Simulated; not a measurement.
# CHN (singlet): one geometry, many settings at scale of all distances = 1.000

What do other methods and options give for CHN (singlet) at this geometry, and how long do they take?

Program: an electronic-structure code, Gaussian basis. Level of theory: the settings change from run to run. These are calculated values, not measurements.

13 further runs of the same task are left out: 11 that didn't finish, 2 set aside as unsound or not needed.

## (1) The geometry

The geometry derives from a PBE0/def2-TZVP stationary point (not a proven minimum). All distances are scaled together.

3 atoms, charge 0, spin multiplicity 1.

Atoms are counted from 1 here; the program's logs count them from 0.

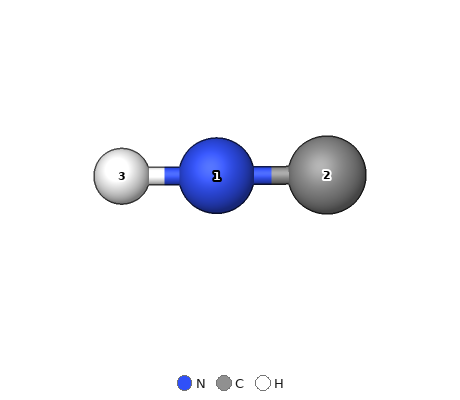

The structure; nitrogen blue, carbon grey, hydrogen white; atoms are numbered from 1 in the order of the file.

As a file:

```xyz
3

N     0.0000    0.0000    0.0555
C     0.0000    0.0000   -1.1080
H     0.0000    0.0000    1.0525
```

## (2) CCSD on RHF/6-31G

in.yaml reads:

```yaml
crystal:
  periodic: [false, false, false]
  atoms:
    - {symbol: N, position_ang: [0.000000, 0.000000, 0.055493]}
    - {symbol: C, position_ang: [0.000000, 0.000000, -1.107975]}
    - {symbol: H, position_ang: [0.000000, 0.000000, 1.052482]}
basis:
  gaussian: {orbitals: 6-31G}
magnetization: {spin_polarized: false}
correlation: {method: ccsd, electrons: valence}
scf: {lower_state_search: off}
```

Run with:

```console
> dft run in.yaml --threads 1 --pin off --events-out ev --progress --plain --max-ram 2393MiB
```

What it wrote (excerpt; [...] marks lines left out):

```text
Functional definition: HF
  name "HF"
  cite "Fock, Z. Phys. 61, 126 (1930) doi:10.1007/BF01340294"
  parent pbe
[...]
291 factors; integrals over basis functions are off by at most 2.0e-4 eV
[...]
mean field -2525.61548916 eV, -92.8146573029 hartree, gradient 1.4e-6 eV, S^2 0.000000; 0 other end points of the search recorded, 0 dependent functions left out
2 core orbitals not correlated: weight in the atoms' cores, before any rotation towards them, 1.000 or more for the frozen orbitals, at most 0.000 for the correlated occupied ones
reference -2525.61548916 eV, -92.8146573029 hartree; 5, 5 occupied and 13, 13 virtual orbitals, 291 factors
second order -5.14911621 eV of doubles, -0.00000000 eV of singles
cycle   1  -5.04489492 eV  change    1.0e-1 eV  update   8.8e-2
[...]
cycle  10  -5.35656913 eV  change   -2.2e-6 eV  update   1.4e-6
Total energy: -2530.97205829 eV, -93.0115075878 hartree
Checks for a lower state left out: stability, starts, cluster_reference, orbital_swaps, neighbouring_geometries, increment
```

Wall time 0.18 s (1 thread of Arm Neoverse V1, shared host).

From the report: correlation -5.3566 eV; T1 0.020; largest double amplitude 0.09.

## (3) MP2 on UHF/aug-cc-pVDZ

in.yaml reads:

```yaml
crystal:
  periodic: [false, false, false]
  atoms:
    - {symbol: N, position_ang: [0.000000, 0.000000, 0.055493]}
    - {symbol: C, position_ang: [0.000000, 0.000000, -1.107975]}
    - {symbol: H, position_ang: [0.000000, 0.000000, 1.052482]}
basis:
  gaussian: {orbitals: aug-cc-pVDZ}
magnetization: {spin_polarized: true, initial_magnetization: 0}
correlation: {method: mp2, electrons: valence}
output: {forces: true}
```

Same command.

What it wrote (excerpt; [...] marks lines left out):

```text
Functional definition: HF
  name "HF"
  cite "Fock, Z. Phys. 61, 126 (1930) doi:10.1007/BF01340294"
  parent pbe
[...]
555 factors; integrals over basis functions are off by at most 9.2e-4 eV
[...]
mean field -2527.16880304 eV, -92.8717405354 hartree, gradient 1.9e-6 eV, S^2 0.000000; 0 other end points of the search recorded, 0 dependent functions left out
2 core orbitals not correlated: weight in the atoms' cores, before any rotation towards them, 1.000 or more for the frozen orbitals, at most 0.000 for the correlated occupied ones
reference -2527.16880304 eV, -92.8717405354 hartree; 5, 5 occupied and 48, 48 virtual orbitals, 555 factors
second order -7.66337212 eV of doubles, -0.00000000 eV of singles
[...]
Total energy: -2534.83217517 eV, -93.1533642664 hartree
Atom 0 at     0.000000     0.000000     0.055493 Å, force    -0.000000    -0.000000     2.732099 eV/Å
Atom 1 at     0.000000     0.000000    -1.107975 Å, force     0.000000     0.000000    -3.140256 eV/Å
Atom 2 at     0.000000     0.000000     1.052482 Å, force    -0.000000     0.000000     0.408157 eV/Å
Dipole moment:    -0.000000     0.000000     0.691965 e Å
```

Run time: 0.72 s. Hardware: 1 thread of Arm Neoverse V1, shared host.

From the report: ⟨S²⟩ of the determinant 0.000 (pure singlet: 0.00).

## (4) NEVPT4(SD)(2,3)/6-31G

in.yaml reads:

```yaml
crystal:
  periodic: [false, false, false]
  atoms:
    - {symbol: N, position_ang: [0.000000, 0.000000, 0.055493]}
    - {symbol: C, position_ang: [0.000000, 0.000000, -1.107975]}
    - {symbol: H, position_ang: [0.000000, 0.000000, 1.052482]}
basis:
  gaussian: {orbitals: 6-31G}
correlation: {method: fic_nevpt4_sd, electrons: outside_noble_gas, active_space: {window: {electrons: 2, orbitals: 3}}}
accuracy: high
```

The command is unchanged.

What it wrote:

```text
Functional definition: HF
  name "HF"
  cite "Fock, Z. Phys. 61, 126 (1930) doi:10.1007/BF01340294"
  parent pbe
  exchange = exact_x
  correlation = 0
462 factors; integrals over basis functions are off by at most 2.5e-9 eV
mean field evaluation 1: about -2524.9288 eV, gradient 1.7e1 eV
mean field evaluation 2: about -2524.9376 eV, gradient 1.7e1 eV
mean field evaluation 4: about -2525.5949 eV, gradient 2.9e0 eV
mean field evaluation 8: about -2525.6156 eV, gradient 7.3e-3 eV
mean field -2525.61564921 eV, -92.8146631845 hartree, gradient 9.2e-9 eV, S^2 0.000000; 0 other end points of the search recorded, 0 dependent functions left out
reference -2525.61564921 eV, -92.8146631845 hartree; 7, 7 occupied and 13, 13 virtual orbitals, 462 factors
state -2526.27644833 eV, -92.8389471043 hartree
state -2526.27644833 eV, -92.8389471043 hartree; corrected -2531.01812285 eV, -93.0132004291 hartree
Total energy: -2531.01812285 eV, -93.0132004291 hartree
```

Wall time 0.63 s (1 thread of Arm Neoverse V1, shared host).

From the report: 9 determinants; active occupations 1.95, 0.04, 0.00.

## (5) CCSD(T)/def2-SVP

in.yaml reads:

```yaml
crystal:
  periodic: [false, false, false]
  atoms:
    - {symbol: N, position_ang: [0.000000, 0.000000, 0.055493]}
    - {symbol: C, position_ang: [0.000000, 0.000000, -1.107975]}
    - {symbol: H, position_ang: [0.000000, 0.000000, 1.052482]}
basis:
  gaussian: {orbitals: def2-SVP, fitting: {mean_field: def2-universal-jkfit}}
magnetization: {spin_polarized: false}
hamiltonian: {xc: {name: PBE}, pseudopotentials: {relativity: none}}
correlation: {method: ccsd_t, electrons: valence}
scf: {omitted_lower_state_checks: [cluster_reference]}
```

Same command.

What it wrote (excerpt; [...] marks lines left out):

```text
Functional definition: PBE
  name "PBE"
  cite "Perdew, Burke & Ernzerhof, Phys. Rev. Lett. 77, 3865 (1996) doi:10.1103/PhysRevLett.77.3865"
  parent pbe
[...]
170 factors; integrals over basis functions are off by at most 1.8e-1 eV
[...]
mean field -2536.46609046 eV, -93.2134095458 hartree, gradient 2.2e-6 eV, S^2 0.000000; 0 other end points of the search recorded, 0 dependent functions left out
2 core orbitals not correlated: weight in the atoms' cores, before any rotation towards them, 1.000 or more for the frozen orbitals, at most 0.000 for the correlated occupied ones
reference -2524.45698791 eV, -92.7720831674 hartree; 5, 5 occupied and 26, 26 virtual orbitals, 170 factors
second order -7.80423726 eV of doubles, -0.27844155 eV of singles
cycle   1  -7.69922191 eV  change    3.7e-1 eV  update   8.8e-2
[...]
cycle   9  -8.04400744 eV  change    8.5e-6 eV  update   3.8e-6
perturbative correction -0.35217682 eV, -0.0129422592 hartree
Total energy: -2532.85317216 eV, -93.0806372475 hartree
Checks for a lower state left out: cluster_reference
```

Run time: 0.51 s. Hardware: 1 thread of Arm Neoverse V1, shared host.

From the report: correlation -8.3962 eV; T1 0.010; largest double amplitude 0.08. The orbitals are Kohn-Sham ones, so correlation energy and T1 don't compare with those on Hartree-Fock orbitals.

## (6) MRCISD+Q(4,7)/6-31G

in.yaml reads:

```yaml
crystal:
  periodic: [false, false, false]
  atoms:
    - {symbol: N, position_ang: [0.000000, 0.000000, 0.055493]}
    - {symbol: C, position_ang: [0.000000, 0.000000, -1.107975]}
    - {symbol: H, position_ang: [0.000000, 0.000000, 1.052482]}
basis:
  gaussian: {orbitals: 6-31G, point_charges: [{charge: 0.50, position_ang: [3.997, -0.519, 0.254]}]}
correlation: {method: fic_mrcisd_q, electrons: outside_noble_gas, active_space: {window: {electrons: 4, orbitals: 7}}}
```

Launched as before.

What it wrote (excerpt; [...] marks lines left out):

```text
Functional definition: HF
  name "HF"
  cite "Fock, Z. Phys. 61, 126 (1930) doi:10.1007/BF01340294"
  parent pbe
[...]
291 factors; integrals over basis functions are off by at most 2.0e-4 eV
[...]
mean field -2525.61030375 eV, -92.8144667427 hartree, gradient 1.2e-6 eV, S^2 0.000000; 0 other end points of the search recorded, 0 dependent functions left out
reference -2525.61030375 eV, -92.8144667427 hartree; 7, 7 occupied and 13, 13 virtual orbitals, 291 factors
state -2527.76958525 eV, -92.8938188743 hartree
contracted CI cycle   1: correlation 0.00000000 eV, 0.0000000000 hartree, residual 1.55e1 eV
contracted CI cycle   2: correlation -3.00701413 eV, -0.1105057310 hartree, residual 3.30e0 eV
contracted CI cycle   3: correlation -3.19068595 eV, -0.1172555458 hartree, residual 1.23e0 eV
contracted CI cycle   4: correlation -3.21828051 eV, -0.1182696274 hartree, residual 4.84e-1 eV
contracted CI cycle   5: correlation -3.22227128 eV, -0.1184162853 hartree, residual 1.84e-1 eV
contracted CI cycle   6: correlation -3.22280204 eV, -0.1184357906 hartree, residual 6.83e-2 eV
contracted CI cycle   7: correlation -3.22287853 eV, -0.1184386014 hartree, residual 2.34e-2 eV
contracted CI cycle   8: correlation -3.22288676 eV, -0.1184389038 hartree, residual 7.55e-3 eV
contracted CI cycle   9: correlation -3.22288770 eV, -0.1184389383 hartree, residual 2.54e-3 eV
contracted CI cycle  10: correlation -3.22288781 eV, -0.1184389425 hartree, residual 8.48e-4 eV
state -2527.76958525 eV, -92.8938188743 hartree; corrected -2531.16432483 eV, -93.0185732528 hartree
Total energy: -2531.16432483 eV, -93.0185732528 hartree
```

It took 1.7 s on 1 thread of Arm Neoverse V1, shared host.

From the report: 441 determinants; active occupations 1.94, 1.94, 0.05, 0.05, 0.00, 0.00, 0.00.

## (7) All runs side by side

Where basis and cores are those of an earlier FCI/6-31G run (-2531.2140 eV), and the state is the same kind, the miss against it is given.

```tsv
level	correlated	functions	energy (eV)	from FCI (meV)	time
CCSD on RHF/6-31G	valence	20	-2530.9721	241.9	0.18 s
MP2 on UHF/aug-cc-pVDZ	valence	55	-2534.8322		0.72 s
NEVPT4(SD)(2,3)/6-31G	outside noble gas	20	-2531.0181	195.9	0.63 s
CCSD(T)/def2-SVP (on PBE orbitals)	valence	33	-2532.8532		0.51 s
MRCISD+Q(4,7)/6-31G (beside a point charge)	outside noble gas	20	-2531.1643		1.7 s
```

## (8) Summary of results

| quantity | value |
| --- | --- |
| runs | 5 |
| quickest | CCSD on RHF/6-31G, 0.18 s |
| slowest | MRCISD+Q(4,7)/6-31G (beside a point charge), 1.7 s |

What this shows: Total energies in different bases, with other cores or another treatment of relativity can't be set against each other. MRCISD+Q(4,7)/6-31G (beside a point charge) took 10 times as long as CCSD on RHF/6-31G; the jobs differ in more than the method. Among the correlated runs with a miss given, it spans +196 to +242 meV.
